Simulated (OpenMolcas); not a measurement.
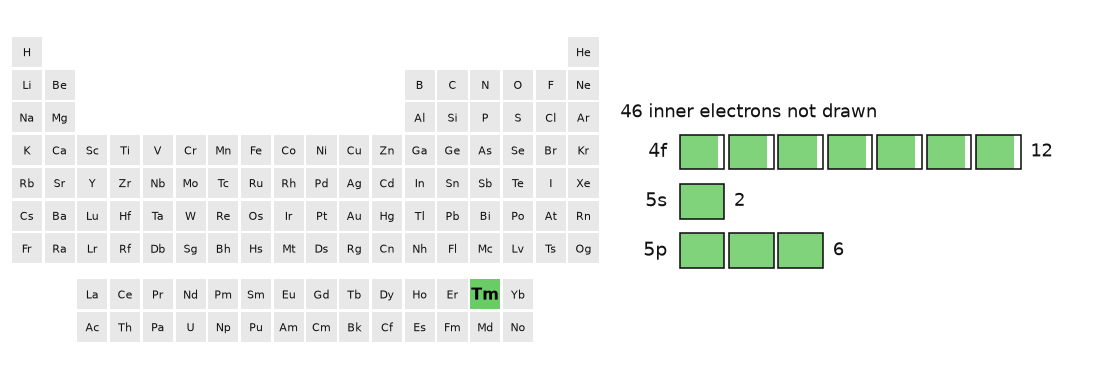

Left, the place of thulium in the periodic table; right, the outer shells of the leading configuration of the lowest level: a box for each of the 2l + 1 orbitals, shaded by the share of the shell that is filled, with the electron count at the right.

# Multiconfigurational calculation for Tm³⁺ (part 1 of 2)

System: Tm³⁺, among 6 point charges of −2 e at 2.67 Å, octahedron (Oh), whose field is part of the energies.
Method: state-averaged CASSCF, active space 12 electrons in the shell 4f, basis ANO-RCC-VDZP, DKH2 scalar Hamiltonian, spin-orbit coupling by RASSI with atomic mean-field integrals (OpenMolcas).

**Input file**
```
&GATEWAY
Coord
1

Tm 0.0 0.0 0.0
Basis=ANO-RCC-VDZP
Group=XYZ
NoMove
AngMom=0.0 0.0 0.0
AMFI
XField
3 Angstrom 0
2.670000 0.000000 0.000000 -2.000000
0.000000 2.670000 0.000000 -2.000000
0.000000 0.000000 2.670000 -2.000000
&SEWARD
&RASSCF
FileOrb=start.orb
Symmetry=1
Spin=3
nActEl=12 0 0
Inactive=15 12
Ras2=0 7
CIRoot=21 21 1
SDav=21
CIMx=300
Iter=120 100
PrWF=0.3
OrbListing=Nothing
MaxOrb=0
>>> COPY $Project.JobIph JOB001
&RASSCF
FileOrb=start.orb
Symmetry=1
Spin=1
nActEl=12 0 0
Inactive=15 12
Ras2=0 7
CIRoot=28 28 1
SDav=28
CIMx=300
Iter=120 100
PrWF=0.3
OrbListing=Nothing
MaxOrb=0
CIOnly
>>> COPY $Project.JobIph JOB002
&RASSI
NrOfJobIphs=2 21 27
1 2 3 4 5 6 7 8 9 10 11 12 13 14 15 16 17 18 19 20 21
1 2 3 4 5 6 7 8 9 10 11 12 13 14 15 16 17 18 19 20 21 22 23 24 25 26 27
IphNames
JOB001
JOB002
EJob
SpinOrbit
DIPRint=1.0
SOCoupling=1000.0
Subsets=2
Property=9
'ANGMOM' 1 'ANGMOM' 2 'ANGMOM' 3 'MLTPL  1' 1 'MLTPL  1' 2 'MLTPL  1' 3
'AMFI' 1 'AMFI' 2 'AMFI' 3
SOProperty=3
'ANGMOM' 1 'ANGMOM' 2 'ANGMOM' 3
```

The file start.orb holds starting orbitals from an earlier step. A driver script formed the levels outside the program, from RASSI's spin-orbit matrix and the active-space energies, averaged over the components of each term or state.

Hardware: 1 CPU thread, shared host.

**Output (extracts)**
```
--- SEWARD ---
Basis set label: TM.ANO-RCC...7S6P4D2F1G.

      Electronic valence basis set:
      ------------------
      Associated Effective Charge  69.000000 au
      Associated Actual Charge     69.000000 au
      Nuclear Model: Point charge

      Shell  nPrim  nBasis  Cartesian Spherical Contaminant
         s      25       7        X
         p      22       6        X
         d      15       4                 X
         f      11       2                 X
         g       4       1                 X
                  Relativistic Douglas-Kroll-Hess integrals:
                    - DKH order of Hamiltonian: 2
                    - DKH order of Properties : 0
                  Atomic mean-field integrals
--- RASSCF ---
Wave function specifications:
      -----------------------------

      Number of closed shell electrons          54
      Number of electrons in active shells      12
      Max number of holes in RAS1 space          0
      Max nr of electrons in RAS3 space          0
      Number of inactive orbitals               27
      Number of active orbitals                  7
      Number of secondary orbitals              34
      Spin quantum number                      1.0
      State symmetry                             1
Orbital specifications:
      -----------------------

      Symmetry species                           1   2
                                                ag  au
      Frozen orbitals                            0   0
      Inactive orbitals                         15  12
      Active orbitals                            0   7
      RAS1 orbitals                              0   0
      RAS2 orbitals                              0   7
      RAS3 orbitals                              0   0
      Secondary orbitals                        21  13
      Deleted orbitals                           0   0
      Number of basis functions                 36  32
      Number of CSFs                            21
      Number of root(s) required                21
      Iter CI   SX   CI       RASSCF       Energy    max ROT     max BLB   max BLB  Level Ln srch  Step   QN
          iter iter root      energy       change     param      element    value   shift minimum  type update
 Nr of preliminary CI iterations:   1
      Total energies have been shifted. Add               -13000.00 au
        1   1    8    0  -560.30520315    0.00E+00  -6.47E-02   16  29 2  4.30E-01*  0.02   0.00    SX    NO
        2   1    8    0  -560.33136647   -2.62E-02*  7.35E-02   14  27 2 -4.39E-01*  0.00   0.00    SX    NO
        3   1    8    0  -560.29661030    3.48E-02* -7.56E-02   16  29 2  5.06E-01*  0.02   0.00    SX    NO
        4   1    8    0  -560.30016321   -3.55E-03* -7.92E-02   14  27 2 -4.78E-01*  0.00   0.00    SX    NO
        5   1    7    0  -560.26587460    3.43E-02* -2.46E-02   14  27 2  5.51E-01*  0.04   0.48    LS   YES
        6   1    8    0  -560.43966877   -1.74E-01* -2.98E-02   14  27 2  2.17E-01*  0.00   1.66    SX   YES
        7   1    8    0  -560.45153730   -1.19E-02*  2.51E-02   14  27 2 -1.69E-01*  0.00   0.55    SX   YES
        8   1    8    0  -560.45540556   -3.87E-03* -2.27E-02   14  27 2  1.56E-01*  0.00   0.53    SX   YES
        9   1    8    0  -560.45842503   -3.02E-03*  2.11E-02   14  27 2 -1.39E-01*  0.00   0.52    SX   YES
       10   1    8    0  -560.45955473   -1.13E-03* -2.01E-02   14  27 2  1.35E-01*  0.00   0.51    SX   YES
       11   1    8    0  -560.46091151   -1.36E-03*  1.94E-02   14  27 2 -1.26E-01*  0.00   0.51    SX   YES
       12   1    8    0  -560.46130253   -3.91E-04*  1.89E-02   14  27 2  1.25E-01*  0.00   0.51    SX   YES
       13   1    8    0  -560.46207963   -7.77E-04* -1.85E-02   14  27 2 -1.19E-01*  0.00   0.51    SX   YES
       14   1    8    0  -560.46217910   -9.95E-05* -1.82E-02   14  27 2  1.20E-01*  0.00   0.50    SX   YES
       15   1    8    0  -560.46269677   -5.18E-04*  1.80E-02   14  27 2 -1.15E-01*  0.00   0.51    SX   YES
       16   1    8    0  -560.46265797    3.88E-05*  1.29E-02   14  27 2  1.17E-01*  0.00   0.50    SX   YES
       17   1    8    0  -560.47047820   -7.82E-03*  3.89E-03   14  27 2 -5.01E-02*  0.00   0.70    QN   YES
       18   1    6    0  -560.47227269   -1.79E-03* -3.23E-05   11  24 2  1.70E-04*  0.00   1.00    QN   YES
       19   1    5    0  -560.47227273   -4.20E-08* -4.56E-06   12  25 2  2.34E-05   0.00   1.14    QN   YES
       20   1    3    0  -560.47227273   -7.62E-10  -2.72E-07   16  25 2  1.07E-06   0.00   1.01    QN   YES
      Convergence after 20 iterations
       21   1    3    0  -560.47227273    0.00E+00  -2.72E-07   16  25 2  2.25E-07   0.00   1.01    QN   YES
      Natural orbitals and occupation numbers for root  1
      sym 2:   1.345130   2.000000   1.345130   1.939350   1.715520   1.715520   1.939350
      Natural orbitals and occupation numbers for root  2
      sym 2:   1.959400   2.000000   1.358420   1.682179   1.682179   1.959400   1.358420
      Natural orbitals and occupation numbers for root  3
      sym 2:   1.351789   1.954005   2.000000   1.351789   1.954005   1.694206   1.694206
::    RASSCF root number  1 Total energy: -13560.50900372
::    RASSCF root number  2 Total energy: -13560.50900372
::    RASSCF root number  3 Total energy: -13560.50900372
::    RASSCF root number  4 Total energy: -13560.50883776
::    RASSCF root number  5 Total energy: -13560.50883776
::    RASSCF root number  6 Total energy: -13560.50826145
::    RASSCF root number  7 Total energy: -13560.50826145
::    RASSCF root number  8 Total energy: -13560.50826145
::    RASSCF root number  9 Total energy: -13560.50790691
::    RASSCF root number 10 Total energy: -13560.50790691
::    RASSCF root number 11 Total energy: -13560.50790691
::    RASSCF root number 12 Total energy: -13560.47254734
::    RASSCF root number 13 Total energy: -13560.47233331
::    RASSCF root number 14 Total energy: -13560.47233331
::    RASSCF root number 15 Total energy: -13560.47233331
::    RASSCF root number 16 Total energy: -13560.47209666
::    RASSCF root number 17 Total energy: -13560.47209666
::    RASSCF root number 18 Total energy: -13560.47209666
::    RASSCF root number 19 Total energy: -13560.33956614
::    RASSCF root number 20 Total energy: -13560.33956614
::    RASSCF root number 21 Total energy: -13560.33956614
--- RASSCF ---
Wave function specifications:
      -----------------------------

      Number of closed shell electrons          54
      Number of electrons in active shells      12
      Max number of holes in RAS1 space          0
      Max nr of electrons in RAS3 space          0
      Number of inactive orbitals               27
      Number of active orbitals                  7
      Number of secondary orbitals              34
      Spin quantum number                      0.0
      State symmetry                             1
Orbital specifications:
      -----------------------

      Symmetry species                           1   2
                                                ag  au
      Frozen orbitals                            0   0
      Inactive orbitals                         15  12
      Active orbitals                            0   7
      RAS1 orbitals                              0   0
      RAS2 orbitals                              0   7
      RAS3 orbitals                              0   0
      Secondary orbitals                        21  13
      Deleted orbitals                           0   0
      Number of basis functions                 36  32
      Number of CSFs                            28
      Number of root(s) required                28
      Iter CI   SX   CI       RASSCF       Energy    max ROT     max BLB   max BLB  Level Ln srch  Step   QN
          iter iter root      energy       change     param      element    value   shift minimum  type update
 Nr of preliminary CI iterations:   1
        1   1    0    0-13560.38727749    0.00E+00   0.00E+00   18  31 2 -8.02E-03*  0.00   0.00    SX    NO
      Natural orbitals and occupation numbers for root  1
      sym 2:   1.175563   1.994718   1.986986   1.292873   1.996841   1.853173   1.699845
      Natural orbitals and occupation numbers for root  2
      sym 2:   1.988500   1.839754   1.244772   1.980439   1.760130   1.999414   1.186990
      Natural orbitals and occupation numbers for root  3
      sym 2:   1.146163   1.997737   1.578178   1.402282   1.985484   1.903313   1.986842
::    RASSCF root number  1 Total energy: -13560.46825045
::    RASSCF root number  2 Total energy: -13560.46825045
::    RASSCF root number  3 Total energy: -13560.46825045
::    RASSCF root number  4 Total energy: -13560.46715156
::    RASSCF root number  5 Total energy: -13560.46715156
::    RASSCF root number  6 Total energy: -13560.46688615
::    RASSCF root number  7 Total energy: -13560.46688615
::    RASSCF root number  8 Total energy: -13560.46688615
::    RASSCF root number  9 Total energy: -13560.46651609
::    RASSCF root number 10 Total energy: -13560.38151512
::    RASSCF root number 11 Total energy: -13560.38151512
::    RASSCF root number 12 Total energy: -13560.38058110
::    RASSCF root number 13 Total energy: -13560.38058110
::    RASSCF root number 14 Total energy: -13560.38058110
::    RASSCF root number 15 Total energy: -13560.35450397
::    RASSCF root number 16 Total energy: -13560.35450397
::    RASSCF root number 17 Total energy: -13560.35443735
::    RASSCF root number 18 Total energy: -13560.35443735
::    RASSCF root number 19 Total energy: -13560.35443735
::    RASSCF root number 20 Total energy: -13560.35422600
::    RASSCF root number 21 Total energy: -13560.35355321
::    RASSCF root number 22 Total energy: -13560.35355321
::    RASSCF root number 23 Total energy: -13560.35355321
::    RASSCF root number 24 Total energy: -13560.35336027
::    RASSCF root number 25 Total energy: -13560.35336027
::    RASSCF root number 26 Total energy: -13560.35336027
::    RASSCF root number 27 Total energy: -13560.35319177
::    RASSCF root number 28 Total energy: -13560.13228883
```

(Continued in part 2.) Outcome of the run: converged.

Time and hardware: the OpenMolcas run behind this needed 6.8 s on one thread (processor not recorded).
